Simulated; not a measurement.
# BP: single-point calculation

- system: BP (2 atoms in the cell)
- method: DFT, PBE, plane waves, PAW, no spin polarisation

The structure derives from an entry of the Crystallography Open Database. Some settings of this run were made unusual or wrong on purpose. The geometry comes from this level: r2SCAN.

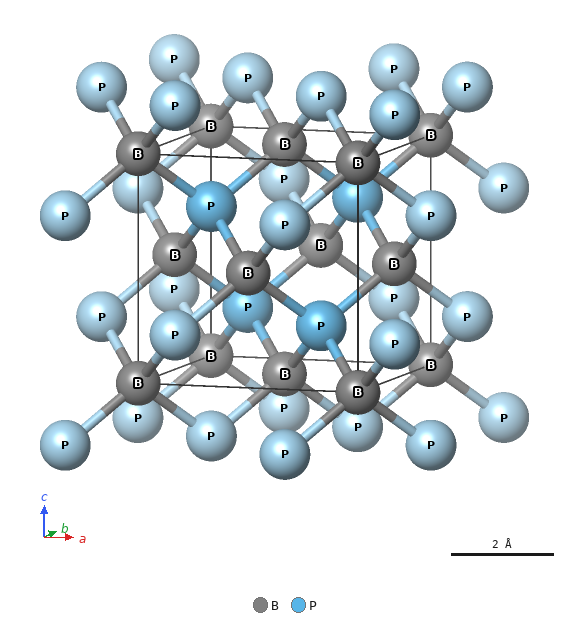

The structure as given in the input (ball-and-stick view of the cell 4 times as large as that of the calculation, set on its symmetry axes, seen slightly off an axis; neighbours outside the cell are drawn fainter). Near neighbours in the crystal (not all of them lie inside the picture): B has 4 P at 1.96 Å; P has 4 B at 1.96 Å.

**Input**
```yaml
crystal:
  lattice:
    - [0.0, 2.2683155501, 2.2683155501]
    - [2.2683155501, 0.0, 2.2683155501]
    - [2.2683155501, 2.2683155501, 0.0]
  atoms:
    - { symbol: B, position: [0.0, 0.0, 0.0] }
    - { symbol: P, position: [0.25, 0.25, 0.25] }
kpoints:
  mp_grid: { grid: [4, 4, 4] }
hamiltonian:
  xc: pbe
scf:
  occupations: { method: fixed }
output:
  optics:
    e_range: [0, 20]
    de: 40
    sigma: 0.25
    scissors: 2.5
    scheme: fermi_dirac
    bands: auto
```

Hardware: 4 threads of Arm Neoverse V1, 24 GiB of memory available, shared host.

Launch command:
```bash
dft run input.yaml --threads 4 --pin off --max-ram 3686MiB --backend cpu --events-out ev --progress --plain --runs-dir out
```

**What the program printed**
```
Engine: dft, aarch64-unknown-linux-gnu
Pseudopotentials: kind: paw
Pseudopotential: B, paw, valence charge 3, recommended cutoff 420 eV (normal), B.paw
Pseudopotential: P, paw, valence charge 5, recommended cutoff 420 eV (normal), P.paw
Functional definition: PBE
  parameter kappa = 0.804
  parameter beta = 0.06672455060314922
  exchange = pbe_x(kappa = kappa, mu = beta*pi^2/3)
  correlation = pbe_c(beta = beta)
Crystal: 2 atoms, lattice volume = 23.342 Å³
Basis set: ecut = 420 eV, 459 PW (Γ)
Bands: 8, of which v1, the nominal top of the filled ones, is band 4 counted from 1 (3 counted from 0)
Symmetry: 24 space group operations
Space group: F-43m (ITA 216), of the structure as read, at distance tolerance 2.9e-5 Å
k-points: 8 of 64 (time reversal used)
Non-local potential: B, projectors of the file, l = 0: 2, l = 1: 2, l = 2: 1
Non-local potential: P, projectors of the file, l = 0: 2, l = 1: 2, l = 2: 2
PAW form: soft (Blöchl's): semilocal exchange-correlation on the pseudo side does not see the compensation charge
PAW one-centre angular grid: B, 110 points (default); XC on 64 Gauss nodes
PAW one-centre angular grid: P, 110 points (default); XC on 64 Gauss nodes
Initial density: superposition of atomic densities (neutral atoms: chi_scale 0, normalization atom), corrected by the library's trained network
Initial wavefunctions: pseudopotential atomic-orbital guess
Functional: x = pbe(κ = 0.804, μ = 0.2195149727645171), c = pbe(β = 0.06672455060314922)
SCF iter   1: F=—  HF=-912.275151 eV  |F-HF|=—  |Δ(HF+E_count)|=         —  Δρ=2.00e-3  dr2=1.05e-3  ethr=1.77e-3  ⟨swp⟩=4.9  Hψ=464  notcnv=0  defer=14
preconditioner: auto → none  [insulator: Δε(μ)=1.330 eV  Ē_g=12.721 eV  n_scr=0 (ndim 8)  ℏωp=21.7 eV  f_vac=0.000  ε∞_Penn≈3.9]
SCF iter   2: F=—  HF=-912.275025 eV  |F-HF|=—  |Δ(HF+E_count)|=   1.26e-4  Δρ=1.02e-3  dr2=2.52e-4  ethr=1.31e-5  ⟨swp⟩=2.4  Hψ=181  notcnv=0  defer=13
SCF iter   3: F=—  HF=-912.275038 eV  |F-HF|=—  |Δ(HF+E_count)|=   1.33e-5  Δρ=6.29e-4  dr2=1.20e-4  ethr=3.15e-6  ⟨swp⟩=2.0  Hψ=109  notcnv=0  defer=13
SCF iter   4: F=—  HF=-912.275002 eV  |F-HF|=—  |Δ(HF+E_count)|=   3.57e-5  Δρ=1.54e-4  dr2=5.94e-6  ethr=1.50e-6  ⟨swp⟩=2.0  Hψ=91  notcnv=0  defer=12
SCF iter   5: F=—  HF=-912.274998 eV  |F-HF|=—  |Δ(HF+E_count)|=   4.22e-6  Δρ=6.18e-5  dr2=1.16e-6  ethr=7.43e-8  ⟨swp⟩=2.1  Hψ=93  notcnv=0  defer=10
SCF iter   6: F=—  HF=-912.275002 eV  |F-HF|=—  |Δ(HF+E_count)|=   3.84e-6  Δρ=2.29e-5  dr2=1.57e-7  ethr=1.45e-8  ⟨swp⟩=1.8  Hψ=81  notcnv=0  defer=10
SCF iter   7: F=—  HF=-912.275002 eV  |F-HF|=—  |Δ(HF+E_count)|=   4.56e-8  Δρ=5.18e-6  dr2=8.02e-9  ethr=1.97e-9  ⟨swp⟩=2.0  Hψ=91  notcnv=0  defer=10
SCF iter   8: F=—  HF=-912.275002 eV  |F-HF|=—  |Δ(HF+E_count)|=   2.51e-9  Δρ=6.10e-7  dr2=1.11e-10  ethr=1.00e-10  ⟨swp⟩=2.2  Hψ=93  notcnv=0  defer=10
SCF iter   9: F=-912.275002 eV  HF=-912.275002 eV  |F-HF|=5.68e-13  |Δ(HF+E_count)|=  3.41e-11  Δρ=4.19e-8  dr2=5.22e-13  ethr=1.00e-12  ⟨swp⟩=5.1  Hψ=357  notcnv=0
SCF 1 converged in 9 iterations: F = -912.275002 eV  dr2 = 5.22e-13
  greatest PAW one-centre occupation: 0.770 electrons in one spin orbital (limit 2), on the P atom at site 1 (counted from 0), in its partial waves of l = 0
```

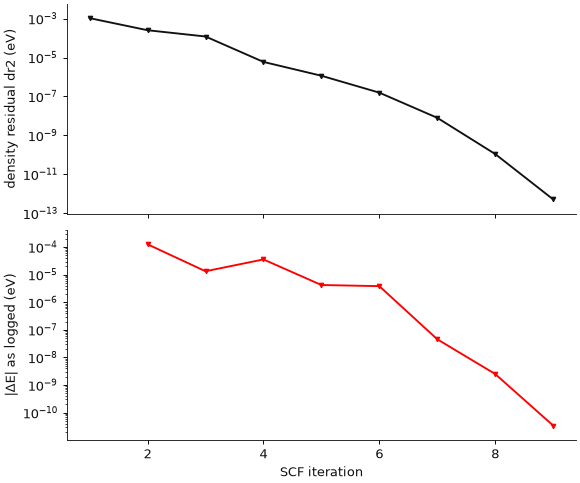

Convergence of the self-consistent field: density residual dr2 and size of the energy change against the SCF iteration. The residual falls at every step.

```
NSCF: frozen V_eff on 8 k-points
Optics k sum: 0 of 8 k-points
Optics k sum: 1 of 8 k-points
Optics k sum: 2 of 8 k-points
Optics k sum: 3 of 8 k-points
Optics k sum: 4 of 8 k-points
Optics k sum: 5 of 8 k-points
Optics k sum: 6 of 8 k-points
Optics k sum: 7 of 8 k-points
Optics k sum: 8 of 8 k-points
Optics k sum: 0 of 8 k-points
Optics k sum: 1 of 8 k-points
Optics k sum: 2 of 8 k-points
Optics k sum: 3 of 8 k-points
Optics k sum: 4 of 8 k-points
Optics k sum: 5 of 8 k-points
Optics k sum: 6 of 8 k-points
Optics k sum: 7 of 8 k-points
Optics k sum: 8 of 8 k-points
Optics k sum: 0 of 8 k-points
Optics k sum: 1 of 8 k-points
Optics k sum: 2 of 8 k-points
Optics k sum: 3 of 8 k-points
Optics k sum: 4 of 8 k-points
Optics k sum: 5 of 8 k-points
Optics k sum: 6 of 8 k-points
Optics k sum: 7 of 8 k-points
Optics k sum: 8 of 8 k-points
NSCF: frozen V_eff on 1 k-points
output.optics: what the bands over the 23 summed would add to eps1, eps2 and the energy-loss function is held between a lower and an upper bound (7 Lanczos steps). eps1, eps2 and their loss function (loss_summed_bands) are given on every row as the summed bands alone make them. Along an axis, on a row where the two bounds hold the loss function to about 1 % of the greater of itself and 0.5 % of |1/eps|, its cell (loss_completed) is given, with the completed eps1 and eps2 that it is formed of (a cell that is left empty reads nan in the table and null in the record). The two bounds hold it so along every axis on the one row up to 0.000 eV. The run works to bound the rows up to 28.297 eV and no higher ones: a peak of the loss function over that energy may be left empty with no warning. To have the run work for it, set output.optics.bands.spectra_wanted_up_to to a higher energy. perfect_screening_sum, loss_f_sum_n_eff and, beside carriers, perfect_screening_limit are those of loss_summed_bands: over the bounded function the two sums would run over rows that are not all bounded, and lack what the bands left out lay past the top of the energy grid. Bounded is said of the bands left out alone, which are those that the basis at basis.ecutwfc holds: it says nothing of that cutoff, of the k-point mesh, of what the sum inside its cells errs by (eps2_relative_error), of the factors of all_electron_strengths, nor of how far the SCF is converged. The bands left out are taken at the k-points, and what their mean over the points' cells stands off that by is in neither bound: the run's estimate of it, which the test of a row counts in, is 0.00 % of |eps| at the most among the values given; where the mean stood off by over 0.5 % the points' spread read 0.1 to 3 times that
SCF converged after 9 iterations
Free energy (F): -912.275002 eV
Harris-Foulkes:  -912.275002 eV  (|F-HF|=5.68e-13)
Internal energy: -912.275002 eV  (E = F + TS)
E sigma→0 (E₀):  -912.275002 eV
Fermi energy:    9.317591 eV
--- Per-component energies (eV) ---
  E_band       = 22.672373
  E_kinetic    = 122.501995
  E_local      = -68.410832  (includes V_loc(G=0)·N_el)
  E_nonlocal   = 44.855357
  E_hartree    = 17.307402
  E_xc         = -94.975167
  E_vxc        = -100.673299  (∫ρ·V_xc dr)
  E_paw        = -647.976094  (= ΣΔE_a)
  E_vpaw       = -10.215651  (= ΣTr[D̂ρ^β])
  E_aug_tail   = 0.000000  (compensation charges beyond the density's cutoff)
  E_ewald      = -285.577663
  E_smearing   = -0.000000  (= −TS)
  E_closure    = 0.000000  (closes the sum)
  Σ components = -912.275002   (vs F -912.275002, Δ=0.00e0)
--- Band table (eV; the first three rows and the last of 8) ---
  k-point 0: bands = ["-6.1613", "9.3176", "9.3176", "9.3176", "12.7051", "12.7051", "12.7051", "16.7043"]
  k-point 1: bands = ["-5.0549", "4.4619", "8.1972", "8.1972", "13.3108", "14.0643", "14.0643", "18.9304"]
  k-point 2: bands = ["-2.8315", "0.2649", "7.5553", "7.5553", "13.0911", "14.0068", "14.0068", "19.4291"]
  k-point 7: bands = ["-1.0242", "1.2508", "3.6244", "3.8320", "14.6307", "16.0608", "16.5518", "16.7489"]
```

**File optics_head.txt**
```
# E[eV]	eps2_xx	eps2_yy	eps2_zz	eps2_xy	eps2_xz	eps2_yz	eps1_xx	eps1_yy	eps1_zz	eps1_xy	eps1_xz	eps1_yz	loss_summed_bands_xx	loss_summed_bands_yy	loss_summed_bands_zz	eps1_completed_xx	eps1_completed_yy	eps1_completed_zz	eps2_completed_xx	eps2_completed_yy	eps2_completed_zz	loss_completed_xx	loss_co
# format = dft-optics/6
# eps_inf(xx yy zz) = 7.074614 7.074614 7.074614
# eps_inf_bands = all
# eps_inf_summed_bands(xx yy zz) = 7.066688 7.066688 7.066688
# eps_inf_completed(xx yy zz) = 7.074614 7.074614 7.074614
# k_sum = mesh_cells
# eps2_relative_error = 0.0021
# eps_inf_relative_error = 0.0037
# f_sum_n_eff(xx yy zz) = 7.179286 7.179286 7.179286 of n_electrons = 8.000000
# f_sum_n_eff_momentum_only(xx yy zz) = 8.544422 8.544422 8.544422
# loss_f_sum_n_eff(xx yy zz) = 9.544822 9.544822 9.544822
# perfect_screening_sum(xx yy zz) = 0.858491 0.858491 0.858491
# perfect_screening_sum_on_rows(xx yy zz) = 0.136527 0.136527 0.136527
# the maxima of the summed bands' own loss function (the loss_summed_bands columns) are measured between the rows too: peak_sampling_summed_bands says what part of their heights the rows count for, and missed_extrema_summed_bands lists those of which they count for under four fifths, the half width
# peak_sampling_summed_bands_xx(least_part_sampled least_sampled_at_ev n_extrema n_missed) = none
# peak_sampling_summed_bands_yy(least_part_sampled least_sampled_at_ev n_extrema n_missed) = none
# peak_sampling_summed_bands_zz(least_part_sampled least_sampled_at_ev n_extrema n_missed) = none
# peak_sampling_completed and missed_extrema_completed say the same of the loss function that is bounded in the bands left out (the loss_completed columns), of its maxima between two points that are bounded alone
# peak_sampling_completed_xx(least_part_sampled least_sampled_at_ev n_extrema n_missed) = none
# peak_sampling_completed_yy(least_part_sampled least_sampled_at_ev n_extrema n_missed) = none
# peak_sampling_completed_zz(least_part_sampled least_sampled_at_ev n_extrema n_missed) = none
# n_bands = 23
# n_bands_set_by = photon_energy
# the loss_summed_bands columns' heights are not shown to be converged in n_bands (drawn for output.optics.bands)
# valid_up_to_ev = 37.378995
# loss_band_truncation_warned_of = loss_summed_bands_xx loss_summed_bands_yy loss_summed_bands_zz
# least_direct_gap_ev = 3.387482e0 at k(fractional) = 0.000000 0.000000 0.000000, k_point = 0, channel = 0, bands = 3 4 (counted from 0)
# evaluated_top_ev = 80.000000
# all_electron_strengths = true
# band_completion = completed
# the eps1, eps2 and loss_summed_bands columns, and eps_inf_summed_bands or eps1_interband_at_0, are the summed bands' own on every row. eps_inf is eps_inf_completed where that is given along all three axes. loss_summed_bands is the loss function of that eps1 and eps2 (beside carriers the total's).
# response = whole
# tolerance = 0.01
# method = lanczos_chains
# lanczos_steps = 7
# chains_run = together
# ended_by = wanted_rows_settled
# boundable_up_to_ev = 38.128991
# wanted_up_to_ev = 28.297285
# the run works to bound the rows up to wanted_up_to_ev and no higher ones, so that a peak of the completed columns over that energy may read nan with no warning: a higher spectra_wanted_up_to under output.optics.bands (a deck at auto types it in the place of auto) has the run work for it too
# change_inside_cells = 0.0000 (estimated)
# the bands left out are taken at the k-points, and what their mean over the points' cells stands off that by is in neither bound: this much, as a part of |eps| at the most among the values given, which the test of a row counts in (under method = linear_solves it holds an estimate of how far a sum a
# bound_at_0(xx yy zz) = bounded bounded bounded
# rows_by_bound_xx(bounded bounds_too_wide limited_by_band_error limited_by_mesh_spread above_boundable_range not_finite) = 1 0 0 0 0 0
# rows_by_bound_yy(bounded bounds_too_wide limited_by_band_error limited_by_mesh_spread above_boundable_range not_finite) = 1 0 0 0 0 0
# rows_by_bound_zz(bounded bounds_too_wide limited_by_band_error limited_by_mesh_spread above_boundable_range not_finite) = 1 0 0 0 0 0
# bounded_ranges_ev_xx = 0.000000-0.000000
# bounded_ranges_ev_yy = 0.000000-0.000000
# bounded_ranges_ev_zz = 0.000000-0.000000
```

**Outcome**

- outcome: converged
- space group (tolerance 0.01 Å): F-43m (216)
- electrons treated: 8
- free energy: −912.2750 eV
- Fermi energy: 9.318 eV
- gap on the k-point mesh: 1.31 eV
- wall time: 2.1 s (CPU time 6.9 s)
- peak memory: 0.33 GiB

Some settings of this run were drawn to be unusual or wrong. It converged; results that depend on the unusual settings are not reference values.
